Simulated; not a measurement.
# MoC₁₈Cl₂O₂: geometry relaxation (part 1 of 3)

System: MoC₁₈Cl₂O₂ (slab, 23 atoms in the cell).
Method: DFT PBE+D3(BJ), scalar-relativistic, plane waves, PAW, no spin polarisation.

The structure derives from an entry of the Crystallography Open Database. The input holds or restrains some coordinates. Forces given for the steps count only the free coordinates. It belongs to a series of runs on one base structure; here: 1 MoO2Cl2 a cell, tilted, over a top C site.

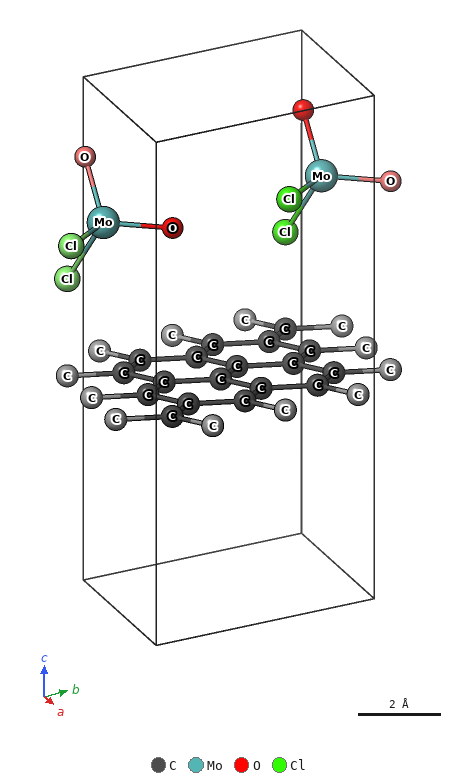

The structure as given in the input (ball-and-stick view of the cell of the calculation, with the vacuum cut short, seen slightly off an axis; neighbours outside the cell are drawn fainter). An atom can appear more than once, as a periodic image.

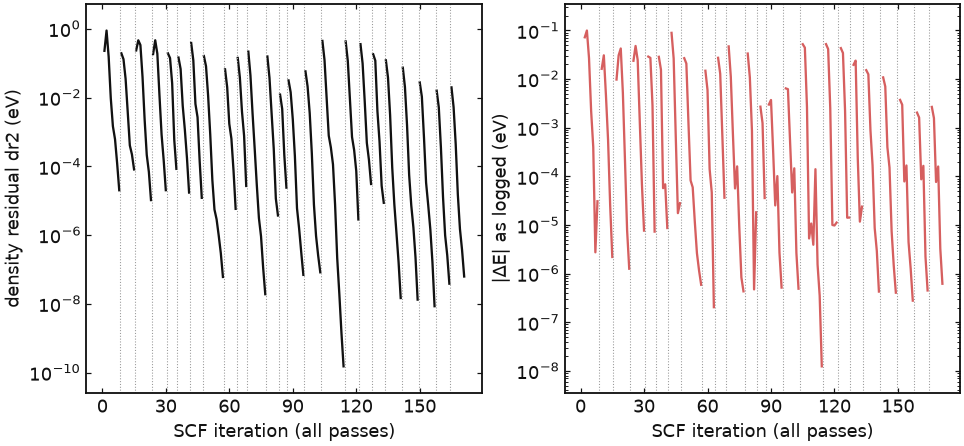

Convergence of the self-consistent field: density residual dr2 and size of the energy change against the SCF iteration. The dotted lines part the SCF passes of the relaxation: geometry steps, rejected trials and re-solves on a re-selected basis. The 24 passes take 4 to 11 iterations each, 171 in all.

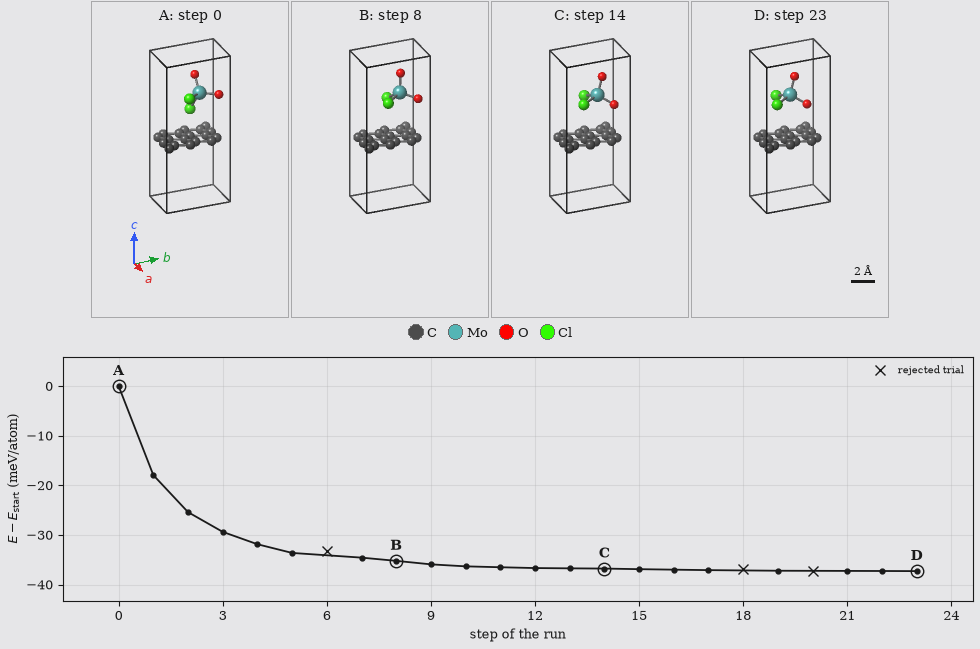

Frames of the restrained relaxation (ball-and-stick view of the cell of the calculation, with the vacuum cut short (origin shifted), seen slightly off an axis) above the curves, on which the letters mark them (the first geometry is step 0 here and step 1 in the log).

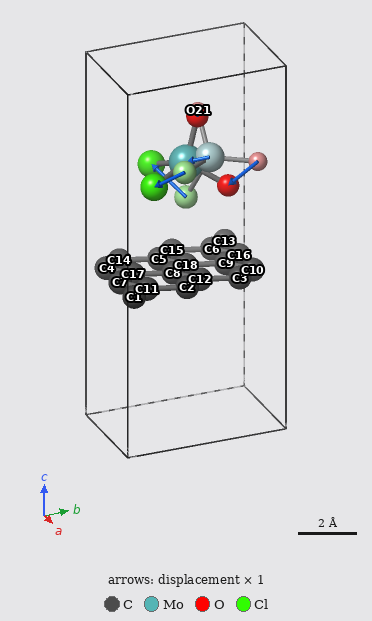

Start (faint) and end (solid) with the displacements as blue arrows, at true length (ball-and-stick view of the cell of the calculation, with the vacuum cut short (origin shifted), seen slightly off an axis). The energy falls by 37.3 meV per atom in 23 geometry steps. Largest force component: 2.5 eV/Å at the start, 0.017 eV/Å at the end. The line search rejected the trial steps at points 6, 18, 20 (counted from 0) and went back. Cl23 moves most: 1.77 Å. By element the largest moves are Cl 1.77 Å, O 1.43 Å, Mo 0.86 Å, C 0.01 Å. The cell doesn't change. Distances before and after: Mo19–O20 1.700 → 1.693 Å, C1–C14 1.423 → 1.428 Å. Among the angles that change: O20–Mo19–O21 109.5° → 106.9°, Cl22–Mo19–Cl23 109.5° → 111.6°. (Atoms are counted from 1 in the order of the input.)

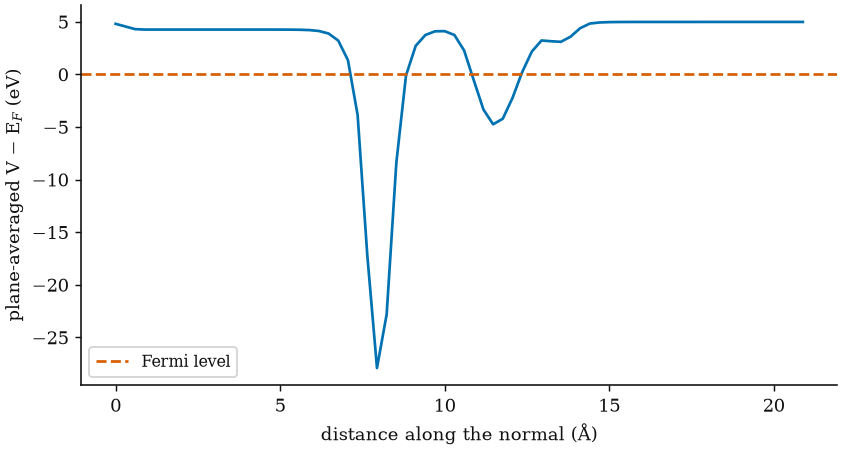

Plane average of the electrostatic potential energy of an electron across the cell, from the Fermi level. The vacuum level lies 4.98 eV above the Fermi level on the upper side and 4.25 eV on the lower.

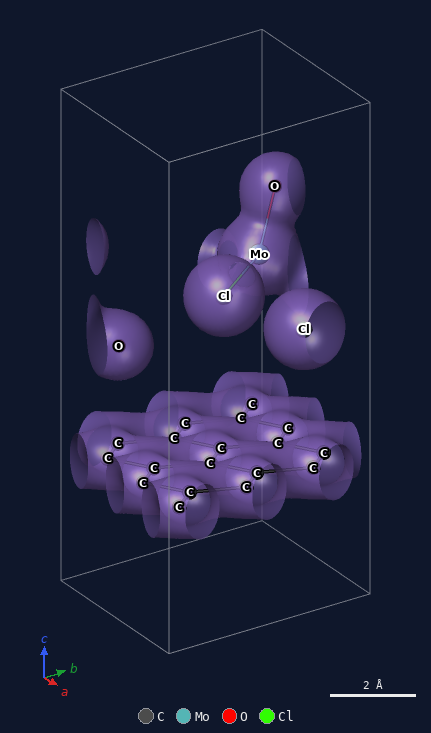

Isosurface of the valence electron density at 0.6 e/Å³ (purple), seen slightly off an axis. Sticks mark near contacts. At this value the density is joined into sheets; it holds about 75 % of the electrons treated as valence (semicore included). On the grid the lowest density along these lines, outside the cores, is 2 e/Å³ (C–C, 1.42 Å), 1.9 e/Å³ (Mo–O, 1.69 Å) and 0.75 e/Å³ (Mo–Cl, 2.26 Å). Core electrons are frozen (PAW), so the fields are smoothed inside the atomic spheres.

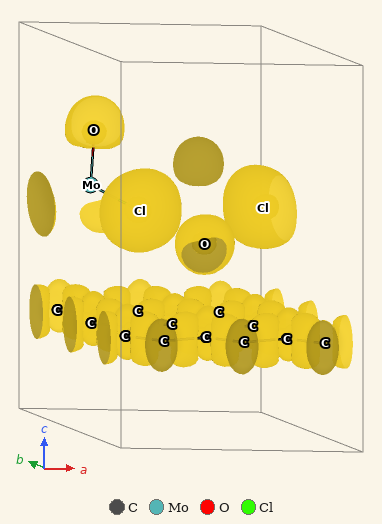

Isosurface of the ELF at 0.7 (yellow), seen at an oblique angle. Only the valence region is drawn (cores and ρ < 0.01 e/Å³ removed). Sticks mark near contacts. Along the contacts the grid gives the following. Mo–O (1.69 Å): the ELF peaks at about 0.75 in the valence shell of O, 0.5 Å from its nucleus, and drops to about 0.40 between the two atoms.

These pictures come from the run below.

**Input**
```yaml
crystal:
  lattice:
    - [7.3951485247, 0.0, 0.0]
    - [-3.6975742623, 6.4043864871, 0.0]
    - [0.0, 0.0, 21.1792100066]
  atoms:
    - { symbol: C, position: [0.5555555556, 0.4444444444, 0.3777289143] }
    - { symbol: C, position: [0.5555555556, 0.7777777778, 0.3777289143] }
    - { symbol: C, position: [0.5555555556, 0.1111111111, 0.3777289143] }
    - { symbol: C, position: [0.8888888889, 0.4444444444, 0.3777289143] }
    - { symbol: C, position: [0.8888888889, 0.7777777778, 0.3777289143] }
    - { symbol: C, position: [0.8888888889, 0.1111111111, 0.3777289143] }
    - { symbol: C, position: [0.2222222222, 0.4444444444, 0.3777289143] }
    - { symbol: C, position: [0.2222222222, 0.7777777778, 0.3777289143] }
    - { symbol: C, position: [0.2222222222, 0.1111111111, 0.3777289143] }
    - { symbol: C, position: [0.4444444444, 0.2222222222, 0.3778049325] }
    - { symbol: C, position: [0.4444444444, 0.5555555556, 0.3778049325] }
    - { symbol: C, position: [0.4444444444, 0.8888888889, 0.3778049325] }
    - { symbol: C, position: [0.7777777778, 0.2222222222, 0.3778049325] }
    - { symbol: C, position: [0.7777777778, 0.5555555556, 0.3778049325] }
    - { symbol: C, position: [0.7777777778, 0.8888888889, 0.3778049325] }
    - { symbol: C, position: [0.1111111111, 0.2222222222, 0.3778049325] }
    - { symbol: C, position: [0.1111111111, 0.5555555556, 0.3778049325] }
    - { symbol: C, position: [0.1111111111, 0.8888888889, 0.3778049325] }
    - { symbol: Mo, position: [0.3430809179, 0.9767825378, 0.5723542097] }
    - { symbol: O, position: [0.5281753291, 1.2330783434, 0.5659611479] }
    - { symbol: O, position: [0.2169775673, 0.9355539655, 0.6425740149] }
    - { symbol: Cl, position: [0.49661357, 0.7787629899, 0.5673162503] }
    - { symbol: Cl, position: [0.1111111111, 0.8888888889, 0.4925400901] }
basis:
  ecutwfc: 420
kpoints:
  mp_grid: { grid: [3, 3, 1] }
hamiltonian:
  xc: pbe
  dispersion: d3bj
scf:
  occupations: { method: gaussian, width: 0.05 }
output:
  forces: true
  eigenvalues: true
  write_density: true
  write_potential: true
  elf: true
  volumetric_format: npy
relax:
  adjacent_minimum: "off"
  f_tol: 0.04
  max_steps: 100
  constraints: [{ sites: [0] }]
efield:
  axis: 3
  dipole_correction: true
  ramp_width: 0.04
```

Command:
```bash
dft run input.yaml --threads 2 --pin off --max-ram 5120MiB --backend cpu --events-out ev --progress --plain --runs-dir out
```

**The program's output**
```
Engine: dft, aarch64-unknown-linux-gnu
Pseudopotentials: kind: paw
Pseudopotential: C, paw, valence charge 4, recommended cutoff 420 eV (normal), C.paw
Pseudopotential: Mo, paw, valence charge 14, recommended cutoff 420 eV (normal), Mo.paw
Pseudopotential: O, paw, valence charge 6, recommended cutoff 420 eV (normal), O.paw
Pseudopotential: Cl, paw, valence charge 7, recommended cutoff 420 eV (normal), Cl.paw
Functional definition: PBE
  parameter kappa = 0.804
  parameter beta = 0.06672455060314922
  exchange = pbe_x(kappa = kappa, mu = beta*pi^2/3)
  correlation = pbe_c(beta = beta)
Crystal: 23 atoms, lattice volume = 1003.077 Å³
Basis set: ecut = 420 eV, 19679 PW (Γ), exchange–correlation on 100×100×288 points (8 copies of the dense FFT grid, shifted against one another)
Bands: 79, of which v1, the nominal top of the filled ones, is band 56 counted from 1 (55 counted from 0)
Symmetry: 1 space group operations
Space group: P1 (ITA 1), of the structure as read, at distance tolerance 1.0e-4 Å
k-points: 5 of 9 (time reversal used)
Non-local potential: C, projectors of the file, l = 0: 2, l = 1: 2, l = 2: 1
Non-local potential: Mo, projectors of the file, l = 0: 3, l = 1: 2, l = 2: 2, l = 3: 1
Non-local potential: O, projectors of the file, l = 0: 2, l = 1: 2, l = 2: 1
Non-local potential: Cl, projectors of the file, l = 0: 2, l = 1: 2, l = 2: 2
PAW form: soft (Blöchl's): semilocal exchange-correlation on the pseudo side does not see the compensation charge
PAW one-centre angular grid: C, 110 points (default); XC on 64 Gauss nodes
PAW one-centre angular grid: Mo, 590 points (default); XC on 64 Gauss nodes
PAW one-centre angular grid: O, 110 points (default); XC on 64 Gauss nodes
PAW one-centre angular grid: Cl, 110 points (default); XC on 64 Gauss nodes
Initial density: superposition of atomic densities (neutral atoms: chi_scale 0, normalization atom), corrected by the library's trained network
Initial wavefunctions: pseudopotential atomic-orbital guess
Functional: x = pbe(κ = 0.804, μ = 0.2195149727645171), c = pbe(β = 0.06672455060314922)
SCF iter   1: F=—  HF=-12770.390025 eV  |F-HF|=—  |Δ(HF+E_count)|=         —  Δρ=3.11e-3  dr2=2.29e-1  ethr=1.77e-3  p=-0.477 e·Å  D=-8.61e-2 V/Å  ΔV_dip=1.82 eV  dr2_dipole=3.07e-2  V_vac-E_F(+/−)=6.06/4.24 eV  ⟨swp⟩=9.8  Hψ=2170  notcnv=0  defer=42
efield: sawtooth ramp at fractional position 0.9902 (placed from the atoms, in the widest stretch of the axis that holds none; the zero of the levels goes with the place), width 0.0400; the density the first Hamiltonian is built on has a dipole p = -0.477 e·Å; the dipole correction subtracts the counter field D = -8.61e-2 V/Å, which shifts the + side's vacuum level by +1.82 eV against the − side's; the planar-averaged density in the ramp window peaks in size at 3.4e-5 e/Å³
preconditioner: auto → LDOS  [metal: Δε(μ)=0.004 eV  Ē_g=13.088 eV  σ=0.050 eV  W_gap=0.04  n_scr=108 (ndim 8)  ℏωp=12.0 eV  f_vac=0.692  D(μ)=8.74/eV (n_scr^D=38)  β→1.0]
SCF iter   2: F=—  HF=-12770.462070 eV  |F-HF|=—  |Δ(HF+E_count)|=   7.20e-2  Δρ=7.94e-3  dr2=8.92e-1  ethr=2.04e-4  p=-0.358 e·Å  D=-6.47e-2 V/Å  ΔV_dip=1.37 eV  dr2_dipole=4.37e-4  V_vac-E_F(+/−)=5.65/4.28 eV  ⟨swp⟩=3.2  Hψ=792  notcnv=0  defer=82  recentre
SCF iter   3: F=—  HF=-12770.362915 eV  |F-HF|=—  |Δ(HF+E_count)|=   9.92e-2  Δρ=2.76e-3  dr2=1.53e-1  ethr=2.04e-4  p=-0.410 e·Å  D=-7.40e-2 V/Å  ΔV_dip=1.57 eV  dr2_dipole=1.35e-2  V_vac-E_F(+/−)=5.83/4.26 eV  ⟨swp⟩=3.2  Hψ=710  notcnv=0  defer=82
SCF iter   4: F=—  HF=-12770.336054 eV  |F-HF|=—  |Δ(HF+E_count)|=   2.69e-2  Δρ=5.44e-4  dr2=9.58e-3  ethr=1.37e-4  p=-0.340 e·Å  D=-6.14e-2 V/Å  ΔV_dip=1.30 eV  dr2_dipole=1.74e-3  V_vac-E_F(+/−)=5.58/4.28 eV  ⟨swp⟩=2.2  Hψ=530  notcnv=0  defer=82
SCF iter   5: F=—  HF=-12770.333843 eV  |F-HF|=—  |Δ(HF+E_count)|=   2.21e-3  Δρ=3.59e-4  dr2=1.46e-3  ethr=8.55e-6  p=-0.313 e·Å  D=-5.65e-2 V/Å  ΔV_dip=1.20 eV  dr2_dipole=5.11e-5  V_vac-E_F(+/−)=5.49/4.29 eV  ⟨swp⟩=2.0  Hψ=467  notcnv=0  defer=82
SCF iter   6: F=—  HF=-12770.334244 eV  |F-HF|=—  |Δ(HF+E_count)|=   4.01e-4  Δρ=2.19e-4  dr2=6.16e-4  ethr=1.30e-6  p=-0.310 e·Å  D=-5.60e-2 V/Å  ΔV_dip=1.19 eV  dr2_dipole=2.99e-5  V_vac-E_F(+/−)=5.48/4.30 eV  ⟨swp⟩=2.0  Hψ=575  notcnv=0  defer=82
SCF iter   7: F=—  HF=-12770.334247 eV  |F-HF|=—  |Δ(HF+E_count)|=   2.74e-6  Δρ=9.93e-5  dr2=1.23e-4  ethr=5.50e-7  p=-0.308 e·Å  D=-5.55e-2 V/Å  ΔV_dip=1.18 eV  dr2_dipole=2.72e-7  V_vac-E_F(+/−)=5.47/4.30 eV  ⟨swp⟩=2.0  Hψ=566  notcnv=0  defer=82
SCF iter   8: F=-12770.334306 eV  HF=-12770.334277 eV  |F-HF|=2.86e-5  |Δ(HF+E_count)|=   3.07e-5  Δρ=3.75e-5  dr2=2.01e-5  ethr=3.57e-8  p=-0.307 e·Å  D=-5.55e-2 V/Å  ΔV_dip=1.17 eV  dr2_dipole=1.14e-7  V_vac-E_F(+/−)=5.47/4.30 eV  ⟨swp⟩=39.0  Hψ=5109  notcnv=0
SCF 1 converged in 8 iterations: F = -12770.334306 eV  dr2 = 2.01e-5
  greatest PAW one-centre occupation: 0.999 electrons in one spin orbital (limit 2), on the Mo atom at site 18 (counted from 0), in its partial waves of l = 0
relax step   1: F+E_penalty+E_count = -12770.33430588 eV  Δ(F+E_penalty+E_count) = +0.000e0 eV  max|allowed force component| = 2.549e0 eV/Å  Δτ_max = 0.0000 Å  (8 SCF iters, dr2 threshold 4.00e-5 eV, accepted)
Initial density: handed on by an earlier stage of this run
Initial wavefunctions: those handed on with the density
iter 1 solved again at ethr=1.74e-4 eV; its pass at ethr=3.10e-3 eV (dr2=1.95e-1 eV) is discarded
SCF iter   1: F=—  HF=-12770.799039 eV  |F-HF|=—  |Δ(HF+E_count)|=         —  Δρ=5.17e-3  dr2=1.94e-1  ethr=1.74e-4  p=-0.307 e·Å  D=-5.55e-2 V/Å  ΔV_dip=1.17 eV  dr2_dipole=5.27e-3  V_vac-E_F(+/−)=5.46/4.28 eV  ⟨swp⟩=1.0  Hψ=1370  notcnv=0  defer=82
efield: sawtooth ramp at fractional position 0.9902 (handed on by an earlier solve), width 0.0400; the density the first Hamiltonian is built on has a dipole p = -0.307 e·Å; the dipole correction subtracts the counter field D = -5.55e-2 V/Å, which shifts the + side's vacuum level by +1.17 eV against the − side's; the planar-averaged density in the ramp window peaks in size at 6.4e-7 e/Å³
preconditioner: auto → LDOS  [metal: Δε(μ)=0.014 eV  Ē_g=12.924 eV  σ=0.050 eV  W_gap=0.16  n_scr=108 (ndim 8)  ℏωp=12.0 eV  f_vac=0.692  D(μ)=8.95/eV (n_scr^D=38)  β→1.0]
SCF iter   2: F=—  HF=-12770.782857 eV  |F-HF|=—  |Δ(HF+E_count)|=   1.62e-2  Δρ=3.00e-3  dr2=1.31e-1  ethr=1.73e-4  p=-0.255 e·Å  D=-4.60e-2 V/Å  ΔV_dip=0.98 eV  dr2_dipole=2.62e-6  V_vac-E_F(+/−)=5.28/4.31 eV  ⟨swp⟩=3.0  Hψ=650  notcnv=0  defer=82
SCF iter   3: F=—  HF=-12770.752133 eV  |F-HF|=—  |Δ(HF+E_count)|=   3.07e-2  Δρ=1.64e-3  dr2=3.51e-2  ethr=1.17e-4  p=-0.261 e·Å  D=-4.71e-2 V/Å  ΔV_dip=1.00 eV  dr2_dipole=1.40e-5  V_vac-E_F(+/−)=5.28/4.28 eV  ⟨swp⟩=3.0  Hψ=635  notcnv=0  defer=82
SCF iter   4: F=—  HF=-12770.747499 eV  |F-HF|=—  |Δ(HF+E_count)|=   4.63e-3  Δρ=5.44e-4  dr2=3.86e-3  ethr=3.13e-5  p=-0.268 e·Å  D=-4.83e-2 V/Å  ΔV_dip=1.02 eV  dr2_dipole=2.22e-4  V_vac-E_F(+/−)=5.30/4.28 eV  ⟨swp⟩=2.0  Hψ=708  notcnv=0  defer=82
SCF iter   5: F=—  HF=-12770.746939 eV  |F-HF|=—  |Δ(HF+E_count)|=   5.60e-4  Δρ=1.47e-4  dr2=4.05e-4  ethr=3.45e-6  p=-0.263 e·Å  D=-4.74e-2 V/Å  ΔV_dip=1.00 eV  dr2_dipole=7.93e-5  V_vac-E_F(+/−)=5.28/4.28 eV  ⟨swp⟩=2.0  Hψ=528  notcnv=0  defer=82
SCF iter   6: F=—  HF=-12770.746965 eV  |F-HF|=—  |Δ(HF+E_count)|=   2.51e-5  Δρ=1.11e-4  dr2=2.21e-4  ethr=3.62e-7  p=-0.259 e·Å  D=-4.68e-2 V/Å  ΔV_dip=0.99 eV  dr2_dipole=1.13e-5  V_vac-E_F(+/−)=5.27/4.28 eV  ⟨swp⟩=2.0  Hψ=555  notcnv=0  defer=82
SCF iter   7: F=-12770.746910 eV  HF=-12770.746962 eV  |F-HF|=5.21e-5  |Δ(HF+E_count)|=   2.20e-6  Δρ=6.68e-5  dr2=8.11e-5  ethr=8.93e-8  p=-0.259 e·Å  D=-4.67e-2 V/Å  ΔV_dip=0.99 eV  dr2_dipole=1.25e-5  V_vac-E_F(+/−)=5.27/4.28 eV  ⟨swp⟩=25.6  Hψ=4398  notcnv=0
SCF 2 converged in 7 iterations: F = -12770.746910 eV  dr2 = 8.11e-5
```

The PBE+D3(BJ) relaxation behind this (23 atoms in its input) needed 10 min (wall time) on 2 threads of Arm Neoverse V2, with a peak memory of 1.5 GiB. The host was shared with other jobs. The program was a development build.
